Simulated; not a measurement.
# Light absorbed by a sheet of PbO₂

A sheet of PbO₂, a = 3.413 Å in the plane. Its cell was built from a single layer of SnO₂, with all Sn replaced by Pb. The program computed the response with PBE, for independent particles, on a mesh of 9 × 9 × 1 k-points, with Gaussian lines of 0.25 eV full width. The curve is for a free sheet in a vacuum, with light falling on it at a right angle.

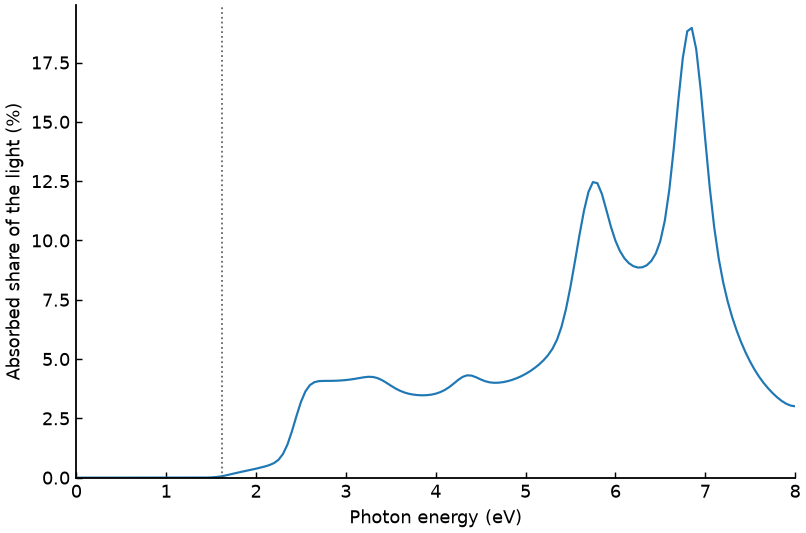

The dotted line marks the smallest vertical gap on the mesh, 1.63 eV. In the range drawn absorption is strongest at 6.8 eV, where the sheet takes up 19.0 % of the light. The first maximum lies at 3.3 eV with 4.3 %.

Small bumps, above all near the onset, can be left over from the k-mesh. The attraction between electron and hole, which binds excitons especially strongly in sheets, is left out. Local fields are left out too. The smallest gap of all, 1.29 eV on the mesh, is indirect; the weak absorption that sets in there needs phonons and is missing here. PBE as a rule gives too small a gap, while the missing spin–orbit coupling, sizeable for Pb, as a rule widens it. Whether the sheet is stable in this form isn't tested.

Cost of the run (SCF and optical response, PBE, PbO2, 3 atoms, k-mesh 8×8×1, cutoff 420 eV, dense mesh 9×9×1): 4.4 s of wall time on 4 threads of Intel Xeon Platinum 8559C (Emerald Rapids), shared host.
